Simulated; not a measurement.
# TiPt3 (Pm-3m): test of the smearing width in Python

How much does the smearing width move the energy of TiPt3 (Pm-3m)? Aim: a test of the smearing width, for TiPt3 (Pm-3m), run from a script.

Program: the Python package of the program. Level of theory: DFT PBEsol+D3(BJ) with three-body term, plane waves, PAW. These are calculated values, not measurements.

## (1) The structure

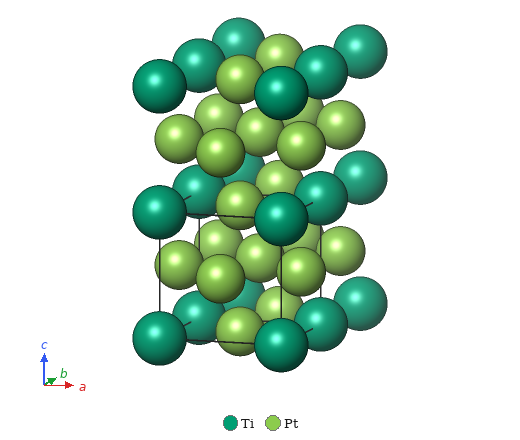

The starting structure, viewed slightly off an axis; titanium teal, platinum green. 1×2×2 cells are drawn. Atoms on cell faces are repeated.

No structure file is read: the coordinates are typed or built in the script.

## (2) The script

Input file smear_tipt3.py:

```python
# -*- coding: utf-8 -*-
'''Smearing width test for TiPt3.'''

import warnings

import dft
import matplotlib.pyplot as plt

warnings.simplefilter('ignore', dft.DeckWarning)

structure = (
    dft.Lattice.of((3.897, 0.0, 0.0), (0.0, 3.897, 0.0), (0.0, 0.0, 3.897))
    .atom('Ti', (0.0, 0.0, 0.0))
    .atom('Pt', (0.0, 0.5, 0.5))
    .atom('Pt', (0.5, 0.0, 0.5))
    .atom('Pt', (0.5, 0.5, 0.0))
)

calc = (
    structure.calculation()
    .kpoints(7, 7, 7)
    .basis(550)
    .functional('PBEsol', dispersion='d3bjatm')
    .pseudopotentials('paw')
    .forces()
    .stress()
)

rows = []
for value in [0.5, 0.3, 0.2, 0.1]:
    data = calc.occupations('gaussian', width=value).run(threads=1, pin='off').report
    rows.append((value, data['free_energy_ev'] / len(data['lattice']['sites']), data['n_iterations'], sum(data['stress_gpa'][i][i] for i in range(3)) / 3, max(abs(f) for row in data['forces_ev_ang'] for f in row), data['n_kpoints']))

print('  width (eV)   F/atom (eV)    iterations       P (GPa)  max force (eV/A)      k-points')
for row in rows:
    print(f'{str(row[0]):>12s}  {row[1]:12.5f}  {row[2]:12d}  {row[3]:12.3f}  {row[4]:16.4f}  {row[5]:12d}')

# the last row is the reference
for row in rows[:-1]:
    shift = 1000 * (row[1] - rows[-1][1])
    print(f'{row[0]}: {shift:+.2f} meV/atom' + ('  (within 2 meV)' if abs(shift) < 2 else ''))
plt.figure(figsize=(4.5, 3))
plt.plot([str(row[0]) for row in rows], [1000 * (row[1] - rows[-1][1]) for row in rows], 'o-')
plt.xlabel('width (eV)')
plt.ylabel('F - F(last) (meV/atom)')
plt.tight_layout()
plt.savefig('smear.png', dpi=100)
```

## (3) What the engine is handed

The engine receives this input (first run):

```yaml
crystal:
  lattice:
    - [3.897, 0.0, 0.0]
    - [0.0, 3.897, 0.0]
    - [0.0, 0.0, 3.897]
  atoms:
    - { symbol: Ti, position: [0.0, 0.0, 0.0] }
    - { symbol: Pt, position: [0.0, 0.5, 0.5] }
    - { symbol: Pt, position: [0.5, 0.0, 0.5] }
    - { symbol: Pt, position: [0.5, 0.5, 0.0] }
basis:
  ecutwfc: 550.0
kpoints:
  mp_grid:
    grid: [7, 7, 7]
hamiltonian:
  xc: pbesol
  dispersion: d3bjatm
  pseudopotentials:
    kind: paw
scf:
  occupations:
    method: gaussian
    width: 0.5
output:
  forces: true
  stress: true
```

## (4) The run

Started as:

```bash
> python smear_tipt3.py
```

Log:

```text
  width (eV)   F/atom (eV)    iterations       P (GPa)  max force (eV/A)      k-points
         0.5   -9907.88730             6        -4.974            0.0000            20
         0.3   -9907.86643             6        -5.164            0.0000            20
         0.2   -9907.86111             6        -5.204            0.0000            20
         0.1   -9907.85832             6        -5.208            0.0000            20
0.5: -28.98 meV/atom
0.3: -8.11 meV/atom
0.2: -2.79 meV/atom
```

Run time: 11 s. Hardware: 1 thread, shared host.

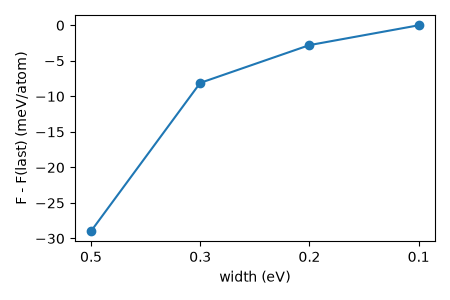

The script's own figure, smear.png.

## (5) What changed from run to run

The engine's inputs for the other runs:

Run 2, against run 1:

```diff
@@ -24 +24 @@
-    width: 0.5
+    width: 0.3
```

Run 3, against run 1:

```diff
@@ -24 +24 @@
-    width: 0.5
+    width: 0.2
```

Run 4, against run 1:

```diff
@@ -24 +24 @@
-    width: 0.5
+    width: 0.1
```

## (6) The engine's runs

From the records of these 4 runs:

```
run  width (eV)  energy from run 4 (meV/atom)  the same at zero width (meV/atom)  pressure (GPa)  SCF cycles  CPU time (s)
  1         0.5                        -28.98                               5.34           -4.97           6           2.4
  2         0.3                         -8.11                               1.23           -5.16           6           2.1
  3         0.2                         -2.79                               0.13           -5.20           6           2.1
  4         0.1                          0.00                               0.00           -5.21           6             2
```

Energies are free energies F = E - TS of the smeared occupations. 

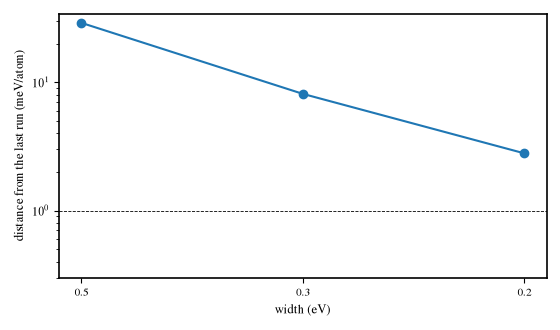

How far each run lies from the last one; the dashed line marks 1 meV/atom.

## (7) Results

| quantity | value |
| --- | --- |
| runs compared | 4 |
| last run but one, from the last | -2.79 meV/atom |
| within 5 meV/atom of the last run from | 0.2 |

Going from 0.1 to 0.5 eV changes F by -29.0 meV an atom. With this scheme F falls roughly as the square of the width; the report's estimate for zero width (energy_sigma0_ev) moves by only +5.3 meV. The pressure moves from -5.21 to -4.97 GPa. Reading the output:
- Dispersion corrections can be several per cent off in the lattices and pressures of metals.
- For a metal this k-point mesh is coarse: forces and stresses can move by several per cent on a finer one, and energies by some meV an atom.
- The free energy holds a sizeable smearing term, which stands for no physical temperature.
- Spin-orbit coupling, which matters for elements this heavy, is left out.
- The starting cell is as deposited in a crystallographic database.
- The narrowest width needs the finest mesh, so the last row is no converged reference.
